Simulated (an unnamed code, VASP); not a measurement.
## Cross-check of CsCaF3 (CsCaF3 (Pm-3m)) between VASP and the unnamed code

Wanted: the spread between two codes on one cell, functional and k mesh.

Method: plane waves, with VASP 6.6.1 beside it; single point at PBEsol, in the unnamed code.

### Step 1. The starting structure

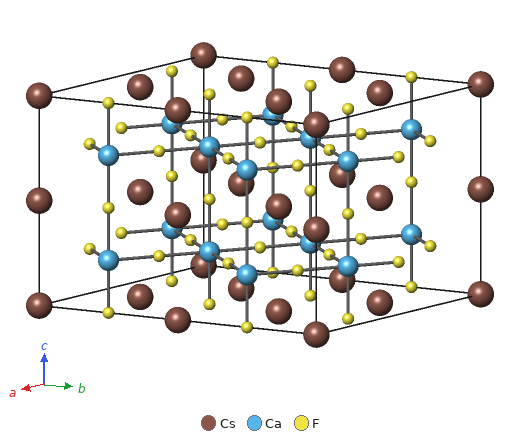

Start, viewed from a free direction; caesium brown, calcium blue, fluorine yellow. Some periodic images of atoms are drawn too.

The cell holds 60 atoms: 12 Cs, 12 Ca and 36 F. Cell: a = 10.031 Å, b = 12.689 Å, c = 8.972 Å, α = 90.0°, β = 90.0°, γ = 108.4°. It derives from CsCaF3 (CsCaF3 (Pm-3m)).

### Step 2. VASP: single point, PBEsol

A single point gives forces, pressure and levels at one fixed geometry, so differences don't come from the geometry; what else differs is listed under the comparison.

Lines of VASP's logs that name or quote its potential files are left out.

Contents of INCAR:

```
SYSTEM = CsCaF3
PREC = Normal
ENCUT = 400
EDIFF = 1E-05
NELM = 120
ISMEAR = 0
SIGMA = 0.05
LREAL = Auto
ALGO = Fast
GGA = PS
LORBIT = 11
LWAVE = .FALSE.
LCHARG = .FALSE.
NCORE = 4
```

Contents of POSCAR:

```
CsCaF3
1.0
    8.9723027924      4.4861513962      0.0000000000
   -8.9723027924      8.9723027924      0.0000000000
    0.0000000000      0.0000000000      8.9723027924
Cs Ca F
12 12 36
Direct
    0.0000000000      0.5000000000      0.0000000000
    0.0000000000      0.5000000000      0.5000000000
    0.3333333333      0.8333333333      0.0000000000
    0.3333333333      0.8333333333      0.5000000000
    0.0000000000      0.0000000000      0.0000000000
    0.0000000000      0.0000000000      0.5000000000
    0.3333333333      0.3333333333      0.0000000000
    0.3333333333      0.3333333333      0.5000000000
    0.6666666667      0.6666666667      0.0000000000
    0.6666666667      0.6666666667      0.5000000000
    0.6666666667      0.1666666667      0.0000000000
    0.6666666667      0.1666666667      0.5000000000
    0.3333333333      0.5833333333      0.2500000000
    0.3333333333      0.5833333333      0.7500000000
    0.6666666667      0.9166666667      0.2500000000
    0.6666666667      0.9166666667      0.7500000000
    0.3333333333      0.0833333333      0.2500000000
    0.3333333333      0.0833333333      0.7500000000
    0.6666666667      0.4166666667      0.2500000000
    0.6666666667      0.4166666667      0.7500000000
    0.0000000000      0.7500000000      0.2500000000
    0.0000000000      0.7500000000      0.7500000000
    0.0000000000      0.2500000000      0.2500000000
    0.0000000000      0.2500000000      0.7500000000
    0.1666666667      0.6666666667      0.2500000000
    0.1666666667      0.6666666667      0.7500000000
    0.5000000000      0.0000000000      0.2500000000
    0.5000000000      0.0000000000      0.7500000000
    0.1666666667      0.1666666667      0.2500000000
    0.1666666667      0.1666666667      0.7500000000
    0.5000000000      0.5000000000      0.2500000000
    0.5000000000      0.5000000000      0.7500000000
    0.8333333333      0.8333333333      0.2500000000
    0.8333333333      0.8333333333      0.7500000000
    0.8333333333      0.3333333333      0.2500000000
    0.8333333333      0.3333333333      0.7500000000
    0.1666666667      0.4166666667      0.2500000000
    0.1666666667      0.4166666667      0.7500000000
    0.5000000000      0.7500000000      0.2500000000
    0.5000000000      0.7500000000      0.7500000000
    0.1666666667      0.9166666667      0.2500000000
    0.1666666667      0.9166666667      0.7500000000
    0.5000000000      0.2500000000      0.2500000000
    0.5000000000      0.2500000000      0.7500000000
    0.8333333333      0.5833333333      0.2500000000
    0.8333333333      0.5833333333      0.7500000000
    0.8333333333      0.0833333333      0.2500000000
    0.8333333333      0.0833333333      0.7500000000
    0.3333333333      0.5833333333      0.0000000000
    0.3333333333      0.5833333333      0.5000000000
    0.6666666667      0.9166666667      0.0000000000
    0.6666666667      0.9166666667      0.5000000000
    0.3333333333      0.0833333333      0.0000000000
    0.3333333333      0.0833333333      0.5000000000
    0.6666666667      0.4166666667      0.0000000000
    0.6666666667      0.4166666667      0.5000000000
    0.0000000000      0.7500000000      0.0000000000
    0.0000000000      0.7500000000      0.5000000000
    0.0000000000      0.2500000000      0.0000000000
    0.0000000000      0.2500000000      0.5000000000
```

Contents of KPOINTS:

```
Automatic mesh
0
Gamma
1 1 2
0 0 0
```

The projector-augmented-wave data sets are Cs_sv, Ca_pv and F (PBE family, release 64).

On the command line:

```console
$ mpirun -np 4 vasp_std
```

Numbers of over 12 decimals in the logs are rounded to 6 here.

What it wrote:

```text
[banner, memory and clock lines left out]
running    4 mpi-ranks, on    1 nodes
[...]
|                                                                             |
|               ----> ADVICE to this user running VASP <----                  |
|                                                                             |
|     You enforced a specific xc type in the INCAR file but a different       |
|     [... a line on the potential file left out ...]
|     I HOPE YOU KNOW WHAT YOU ARE DOING!                                     |
|                                                                             |

 LDA part: xc-table for (Slater+PW92), standard interpolation
 POSCAR, INCAR and KPOINTS ok, starting setup
[...]
entering main loop
       N       E                     dE             d eps       ncg     rms          rms(c)
DAV:   1     0.912572308956E+04    0.91257E+04   -0.12242E+05  1172   0.192E+03
DAV:   2     0.298585626004E+04   -0.61399E+04   -0.57260E+04  1100   0.615E+02
DAV:   3     0.498861898323E+03   -0.24870E+04   -0.23183E+04  1221   0.316E+02
DAV:   4    -0.293695765158E+03   -0.79256E+03   -0.77327E+03  1580   0.170E+02
[...]
RMM:  17    -0.317187592683E+03    0.17490E-03   -0.96575E-04  1863   0.599E-02    0.129E-01
RMM:  18    -0.317187439405E+03    0.15328E-03   -0.37958E-04  1774   0.356E-02    0.951E-02
RMM:  19    -0.317187298110E+03    0.14129E-03   -0.58554E-04  1846   0.482E-02    0.289E-02
WARNING in EDDRMM: call to ZHEGV failed, returncode =   6  3    166
RMM:  20    -0.317187293568E+03    0.45425E-05   -0.17717E-04  1739   0.282E-02    0.404E-03
WARNING in EDDRMM: call to ZHEGV failed, returncode =   6  3    184
WARNING in EDDRMM: call to ZHEGV failed, returncode =   6  3    223
RMM:  21    -0.317187296169E+03   -0.26017E-05   -0.38156E-05  1374   0.145E-02
   1 F= -.31718730E+03 E0= -.31718730E+03  d E =-.645782E-19
```

Parts of OUTCAR (step 2):

```text
  Total      -38.9532377    -39.2284949    -39.9598834     -0.0625609      0.0000000      0.0000000
  in kB      -57.6037981    -58.0108468    -59.0924193     -0.0925146      0.0000000      0.0000000
  external PRESSURE =     -58.2356881 kB  Pullay stress =       0.0000000 kB

 POSITION                                       TOTAL-FORCE (eV/Angst)
 -----------------------------------------------------------------------------------
     -4.48615      4.48615      0.00000         0.000000     -0.000000     -0.000000
     -4.48615      4.48615      4.48615        -0.000000     -0.000000      0.000000
     -4.48615      8.97230      0.00000        -0.000000      0.000000     -0.000000
     -4.48615      8.97230      4.48615        -0.000000      0.000000     -0.000000
      0.00000      0.00000      0.00000         0.000000     -0.000000      0.000000
      0.00000      0.00000      4.48615         0.000000     -0.000000      0.000000
      0.00000      4.48615      0.00000         0.000000      0.000000     -0.000000
      0.00000      4.48615      4.48615         0.000000      0.000000     -0.000000
      0.00000      8.97230      0.00000         0.000000      0.000000     -0.000000
      0.00000      8.97230      4.48615         0.000000      0.000000     -0.000000
      4.48615      4.48615      0.00000        -0.000000     -0.000000     -0.000000
      4.48615      4.48615      4.48615         0.000000      0.000000     -0.000000
     -2.24308      6.72923      2.24308         0.000000      0.000000     -0.000000
     -2.24308      6.72923      6.72923         0.000000     -0.000000     -0.000000
[...]
-----------------------------------------------------------------------------------
    total drift:                                0.000000      0.000000     -0.000000

  FREE ENERGIE OF THE ION-ELECTRON SYSTEM (eV)
  ---------------------------------------------------
  free  energy   TOTEN  =      -317.1872961693 eV

  energy  without entropy=     -317.1872961693  energy(sigma->0) =     -317.18729617

[... 3 further parts left out ...]
[key lines of the parts left out:]
E-fermi :  -1.3274
```

The run ends at a pressure of -5.82 GPa.

### Step 3. The unnamed code: single point, PBEsol

The unnamed code runs on its default PAW (the set named soft_2) files.

The same cell, functional, mesh and smearing now go to the unnamed code, which takes its cutoff from its data sets.

Contents of input.yaml:

```yaml
crystal:
  lattice:
    - [8.9723027924, 4.4861513962, 0.0]
    - [-8.9723027924, 8.9723027924, 0.0]
    - [0.0, 0.0, 8.9723027924]
  atoms:
    - { symbol: Cs, position: [0.0, 0.5, 0.0] }
    - { symbol: Cs, position: [0.0, 0.5, 0.5] }
    - { symbol: Cs, position: [0.3333333333, 0.8333333333, 0.0] }
    - { symbol: Cs, position: [0.3333333333, 0.8333333333, 0.5] }
    - { symbol: Cs, position: [0.0, 0.0, 0.0] }
    - { symbol: Cs, position: [0.0, 0.0, 0.5] }
    - { symbol: Cs, position: [0.3333333333, 0.3333333333, 0.0] }
    - { symbol: Cs, position: [0.3333333333, 0.3333333333, 0.5] }
    - { symbol: Cs, position: [0.6666666667, 0.6666666667, 0.0] }
    - { symbol: Cs, position: [0.6666666667, 0.6666666667, 0.5] }
    - { symbol: Cs, position: [0.6666666667, 0.1666666667, 0.0] }
    - { symbol: Cs, position: [0.6666666667, 0.1666666667, 0.5] }
    - { symbol: Ca, position: [0.3333333333, 0.5833333333, 0.25] }
    - { symbol: Ca, position: [0.3333333333, 0.5833333333, 0.75] }
    - { symbol: Ca, position: [0.6666666667, 0.9166666667, 0.25] }
    - { symbol: Ca, position: [0.6666666667, 0.9166666667, 0.75] }
    - { symbol: Ca, position: [0.3333333333, 0.0833333333, 0.25] }
    - { symbol: Ca, position: [0.3333333333, 0.0833333333, 0.75] }
    - { symbol: Ca, position: [0.6666666667, 0.4166666667, 0.25] }
    - { symbol: Ca, position: [0.6666666667, 0.4166666667, 0.75] }
    - { symbol: Ca, position: [0.0, 0.75, 0.25] }
    - { symbol: Ca, position: [0.0, 0.75, 0.75] }
    - { symbol: Ca, position: [0.0, 0.25, 0.25] }
    - { symbol: Ca, position: [0.0, 0.25, 0.75] }
    - { symbol: F, position: [0.1666666667, 0.6666666667, 0.25] }
    - { symbol: F, position: [0.1666666667, 0.6666666667, 0.75] }
    - { symbol: F, position: [0.5, 0.0, 0.25] }
    - { symbol: F, position: [0.5, 0.0, 0.75] }
    - { symbol: F, position: [0.1666666667, 0.1666666667, 0.25] }
    - { symbol: F, position: [0.1666666667, 0.1666666667, 0.75] }
    - { symbol: F, position: [0.5, 0.5, 0.25] }
    - { symbol: F, position: [0.5, 0.5, 0.75] }
    - { symbol: F, position: [0.8333333333, 0.8333333333, 0.25] }
    - { symbol: F, position: [0.8333333333, 0.8333333333, 0.75] }
    - { symbol: F, position: [0.8333333333, 0.3333333333, 0.25] }
    - { symbol: F, position: [0.8333333333, 0.3333333333, 0.75] }
    - { symbol: F, position: [0.1666666667, 0.4166666667, 0.25] }
    - { symbol: F, position: [0.1666666667, 0.4166666667, 0.75] }
    - { symbol: F, position: [0.5, 0.75, 0.25] }
    - { symbol: F, position: [0.5, 0.75, 0.75] }
    - { symbol: F, position: [0.1666666667, 0.9166666667, 0.25] }
    - { symbol: F, position: [0.1666666667, 0.9166666667, 0.75] }
    - { symbol: F, position: [0.5, 0.25, 0.25] }
    - { symbol: F, position: [0.5, 0.25, 0.75] }
    - { symbol: F, position: [0.8333333333, 0.5833333333, 0.25] }
    - { symbol: F, position: [0.8333333333, 0.5833333333, 0.75] }
    - { symbol: F, position: [0.8333333333, 0.0833333333, 0.25] }
    - { symbol: F, position: [0.8333333333, 0.0833333333, 0.75] }
    - { symbol: F, position: [0.3333333333, 0.5833333333, 0.0] }
    - { symbol: F, position: [0.3333333333, 0.5833333333, 0.5] }
    - { symbol: F, position: [0.6666666667, 0.9166666667, 0.0] }
    - { symbol: F, position: [0.6666666667, 0.9166666667, 0.5] }
    - { symbol: F, position: [0.3333333333, 0.0833333333, 0.0] }
    - { symbol: F, position: [0.3333333333, 0.0833333333, 0.5] }
    - { symbol: F, position: [0.6666666667, 0.4166666667, 0.0] }
    - { symbol: F, position: [0.6666666667, 0.4166666667, 0.5] }
    - { symbol: F, position: [0.0, 0.75, 0.0] }
    - { symbol: F, position: [0.0, 0.75, 0.5] }
    - { symbol: F, position: [0.0, 0.25, 0.0] }
    - { symbol: F, position: [0.0, 0.25, 0.5] }
hamiltonian:
  xc: pbesol
  pseudopotentials: { kind: paw }
kpoints:
  mp_grid: { grid: [1, 1, 2] }
scf:
  occupations: { method: gaussian, width: 0.05 }
  n_extra_bands: 19
output:
  forces: true
  stress: true
  eigenvalues: true
```

On the command line:

```console
$ dft run input.yaml --threads 8 --pin off --max-ram 18432MiB --backend cpu --events-out ev --progress --plain --runs-dir out
```

What it wrote:

```text
scf.n_extra_bands = 19 over 240 filled bands (N_el = 480.0): the run solves 259 bands
Engine: dft, aarch64-unknown-linux-gnu
Pseudopotentials: kind: paw
Pseudopotential: Cs, paw, valence charge 9, recommended cutoff 420 eV (normal), Cs.paw
Pseudopotential: Ca, paw, valence charge 10, recommended cutoff 420 eV (normal), Ca.paw
Pseudopotential: F, paw, valence charge 7, recommended cutoff 420 eV (normal), F.paw
Functional definition: PBEsol
  exchange = pbesol_x
  correlation = pbesol_c
Crystal: 60 atoms, lattice volume = 1083.435 Å³
Basis set: ecut = 420 eV, 21137 PW (Γ), exchange–correlation on 144×180×120 points (8 copies of the dense FFT grid, shifted against one another)
Bands: 259, of which v1, the nominal top of the filled ones, is band 240 counted from 1 (239 counted from 0)
Symmetry: 48 space group operations
Space group: Pm-3m (ITA 221), of the structure as read, at distance tolerance 1.0e-4 Å
k-points: 2
Non-local potential: Cs, projectors of the file, l = 0: 3, l = 1: 2, l = 2: 2, l = 3: 2
Non-local potential: Ca, projectors of the file, l = 0: 3, l = 1: 2, l = 2: 2
Non-local potential: F, projectors of the file, l = 0: 2, l = 1: 2, l = 2: 1
PAW form: soft (Blöchl's): semilocal exchange-correlation on the pseudo side does not see the compensation charge
PAW frozen core: Cs, regenerated for the run's functional, and the local potential with it (the file was generated under x = pbe(κ = 0.804, μ = 0.219515), c = pbe(β = 0.066725))
PAW frozen core: Ca, regenerated for the run's functional, and the local potential with it (the file was generated under x = pbe(κ = 0.804, μ = 0.219515), c = pbe(β = 0.066725))
PAW frozen core: F, regenerated for the run's functional, and the local potential with it (the file was generated under x = pbe(κ = 0.804, μ = 0.219515), c = pbe(β = 0.066725))
PAW one-centre angular grid: Cs, 194 points (default); XC on 64 Gauss nodes
PAW one-centre angular grid: Ca, 110 points (default); XC on 64 Gauss nodes
PAW one-centre angular grid: F, 110 points (default); XC on 64 Gauss nodes
Initial density: superposition of atomic densities (neutral atoms: chi_scale 0, normalization atom), corrected by the library's trained network
Initial wavefunctions: pseudopotential atomic-orbital guess
Functional: x = pbesol(κ = 0.804, μ = 0.123457), c = pbesol(β = 0.046)
SCF iter   1: F=—  HF=-117478.719205 eV  |F-HF|=—  |Δ(HF+E_count)|=         —  Δρ=1.20e-2  dr2=1.01e0  ethr=1.77e-3  ⟨swp⟩=14.5  Hψ=3468  notcnv=0
preconditioner: auto → Resta (q_TF=auto, 2.382 Å⁻¹)  ε∞=3.2  [insulator: Δε(μ)=6.964 eV  Ē_g=16.096 eV  σ=0.050 eV  W_gap=1.00  n_scr=252 (ndim 8)  ℏωp=24.1 eV  f_vac=0.022  D(μ)=0.00/eV (n_scr^D=0)  ε∞_Penn≈3.2]
SCF iter   2: F=—  HF=-117478.454688 eV  |F-HF|=—  |Δ(HF+E_count)|=   2.65e-1  Δρ=2.95e-3  dr2=4.15e-2  ethr=2.10e-4  ⟨swp⟩=2.5  Hψ=1109  notcnv=0  defer=24
SCF iter   3: F=—  HF=-117478.445966 eV  |F-HF|=—  |Δ(HF+E_count)|=   8.72e-3  Δρ=8.22e-4  dr2=5.54e-3  ethr=8.65e-6  ⟨swp⟩=2.0  Hψ=919  notcnv=0  defer=24
SCF iter   4: F=—  HF=-117478.447145 eV  |F-HF|=—  |Δ(HF+E_count)|=   1.18e-3  Δρ=1.53e-4  dr2=1.90e-4  ethr=1.15e-6  ⟨swp⟩=3.0  Hψ=972  notcnv=0  defer=24
SCF iter   5: F=—  HF=-117478.447167 eV  |F-HF|=—  |Δ(HF+E_count)|=   2.20e-5  Δρ=4.13e-5  dr2=1.14e-5  ethr=3.97e-8  ⟨swp⟩=2.0  Hψ=876  notcnv=0  defer=24
SCF iter   6: F=—  HF=-117478.453444 eV  |F-HF|=—  |Δ(HF+E_count)|=   6.28e-3  Δρ=2.72e-5  dr2=4.43e-6  ethr=2.37e-9  ⟨swp⟩=2.5  Hψ=973  notcnv=0  defer=24
SCF iter   7: F=—  HF=-117478.453445 eV  |F-HF|=—  |Δ(HF+E_count)|=   7.11e-7  Δρ=8.28e-6  dr2=3.89e-7  ethr=9.24e-10  ⟨swp⟩=2.0  Hψ=800  notcnv=0  defer=24
SCF iter   8: F=-117478.453445 eV  HF=-117478.453445 eV  |F-HF|=4.10e-9  |Δ(HF+E_count)|=   2.81e-7  Δρ=1.45e-6  dr2=1.39e-8  ethr=2.08e-11  ⟨swp⟩=11.0  Hψ=2422  notcnv=0
SCF 1 converged in 8 iterations: F = -117478.453445 eV  dr2 = 1.39e-8
  greatest PAW one-centre occupation: 0.996 electrons in one spin orbital (limit 2), on the Ca atom at site 23 (counted from 0), in its partial waves of l = 0
SCF converged after 8 iterations
Free energy (F): -117478.453445 eV
Harris-Foulkes:  -117478.453445 eV  (|F-HF|=4.10e-9)
Internal energy: -117478.453445 eV  (E = F + TS)
E sigma→0 (E₀):  -117478.453445 eV
Fermi energy:    6.305804 eV
--- Per-component energies (eV) ---
  E_band       = -2934.465860
  E_kinetic    = 12509.946101
  E_local      = -34204.649724  (includes V_loc(G=0)·N_el)
  E_nonlocal   = 3803.828713
  E_hartree    = 12810.237379
  E_xc         = -6571.026052
  E_vxc        = -7258.313589  (∫ρ·V_xc dr)
  E_paw        = -76813.778283  (= ΣΔE_a)
  E_vpaw       = -3405.831388  (= ΣTr[D̂ρ^β])
  E_aug_tail   = 0.073282  (compensation charges beyond the density's cutoff)
  E_ewald      = -29017.768250
  E_core_change = 4.683387  (= ΣΔE_core)
  E_smearing   = -0.000000  (= −TS)
  E_closure    = -0.000000  (closes the sum)
  Σ components = -117478.453445   (vs F -117478.453445, Δ=0.00e0)
--- Forces (eV/Å), atoms counted from 1 ---
  atom   1  Cs    -0.00000000     0.00000000    -0.00000000
  atom   2  Cs     0.00000000     0.00000000    -0.00000000
  atom   3  Cs    -0.00000000     0.00000000    -0.00000000
  atom   4  Cs     0.00000000     0.00000000     0.00000000
  atom   5  Cs    -0.00000000    -0.00000000    -0.00000000
  atom   6  Cs    -0.00000000    -0.00000000    -0.00000000
  atom   7  Cs     0.00000000     0.00000000    -0.00000000
  atom   8  Cs    -0.00000000    -0.00000000    -0.00000000
  atom   9  Cs     0.00000000    -0.00000000     0.00000000
  atom  10  Cs     0.00000000    -0.00000000     0.00000000
  atom  11  Cs     0.00000000     0.00000000     0.00000000
  atom  12  Cs    -0.00000000     0.00000000     0.00000000
  atom  13  Ca    -0.00000000     0.00000000     0.00000000
  atom  14  Ca    -0.00000000     0.00000000    -0.00000000
  atom  15  Ca    -0.00000000    -0.00000000     0.00000000
  atom  16  Ca    -0.00000000    -0.00000000    -0.00000000
  atom  17  Ca     0.00000000     0.00000000     0.00000000
  atom  18  Ca     0.00000000     0.00000000     0.00000000
  atom  19  Ca     0.00000000    -0.00000000    -0.00000000
  atom  20  Ca     0.00000000    -0.00000000    -0.00000000
  atom  21  Ca    -0.00000000     0.00000000     0.00000000
  atom  22  Ca    -0.00000000     0.00000000    -0.00000000
  atom  23  Ca     0.00000000     0.00000000     0.00000000
  atom  24  Ca    -0.00000000     0.00000000    -0.00000000
[...]
atom  53  F     -0.00000000     0.00000000     0.00000000
  atom  54  F     -0.00000000    -0.00000000    -0.00000000
  atom  55  F      0.00000000     0.00000000    -0.00000000
  atom  56  F     -0.00000000    -0.00000000     0.00000000
  atom  57  F      0.00000000    -0.00000000    -0.00000000
  atom  58  F      0.00000000    -0.00000000     0.00000000
  atom  59  F     -0.00000000    -0.00000000     0.00000000
  atom  60  F      0.00000000     0.00000000    -0.00000000
  max |Σ_I F_I| component: 8.99e-25 eV/Å
--- Stress (GPa, compression-positive) ---
        0.335911      -0.012755      -0.000000
       -0.012755       0.316891      -0.000000
       -0.000000      -0.000000       0.242015
  P = ⅓ Tr σ = 0.2983 GPa (2.983 kbar)
--- Band table (eV) ---
  k-point 0: bands = [... 236 lower, 2.7349, 2.7354, 2.7355, 2.7363, 9.8752, 10.8578, 10.8584, 11.2976, ... 15 higher]
  k-point 1: bands = [... 236 lower, 2.6537, 2.6537, 2.6537, 2.6537, 10.6899, 10.6899, 11.3032, 11.3032, ... 15 higher]
```

Run time: 13 s. Hardware: 8 threads of Arm Neoverse N1, shared host; peak memory 3 GiB.

The run ends at a pressure of 0.30 GPa.

### Step 4. Comparison

Known differences besides the PAW data sets themselves: the data sets hold 480 valence electrons in the unnamed code (default PAW (the set named soft_2) files) and 456 in VASP; the cutoff is 420 eV in the unnamed code and 400 eV in VASP (PREC = Normal, projectors in real space); the unnamed code makes its cores anew for this functional, VASP keeps those of its PBE data sets; VASP leaves aspherical gradient terms in its spheres out (LASPH is not set), the unnamed code keeps them. Total energies have different zeros and are not compared.

The two programs side by side:

| quantity | unnamed code | VASP | difference |
| --- | --- | --- | --- |
| pressure (GPa) | 0.30 | -5.82 | +6.12 |
| gap on the k mesh (eV) | 7.139 | 7.141 | -0.002 |

The unnamed code's pressure holds a Pulay correction of 0.43 GPa; VASP's holds none.

### Step 5. What moves the difference

The difference is large enough to ask for its cause, so further runs change the set-up of one program at a time, as the table lists.

| run | difference in pressure (GPa) |
| --- | --- |
| as above | 6.1 |
| cores kept as stored, as VASP does, whose cores stay as stored | 6.1 |
| norm-conserving potentials (cutoff 1143 eV) | 5.9 |

Wall times of the further runs, in the table's order: the unnamed code 17 s and the unnamed code 70 s, on 8 threads of Arm Neoverse N1, shared host.

### Step 6. Outcome

| Quantity | Value |
| --- | --- |
| difference in pressure (single point, PBEsol) | 6.1 GPa |

**Reading.** The difference in pressure is 6.1 GPa (single point, PBEsol), beyond the 1 GPa picked in this series as the mark of a large difference. For single point, PBEsol: no further run halves the difference in pressure; only the unnamed code's side was varied. 1 further run on this material is not shown. How closely two codes agree says nothing of how well the functional describes the real material.

[Lines on the potential files, build, host, timing and source positions are cut from VASP's logs without a mark.]

[Logs are printed without paths, hosts, clocks, repeated set-up lines and the standing remarks that a program may print on its own settings, such as how far it seeks lower states.]

[Hosts, paths, dates, database ids (printed as entryN), source tags and the programs' standing remarks are cut or masked in the printed files.]
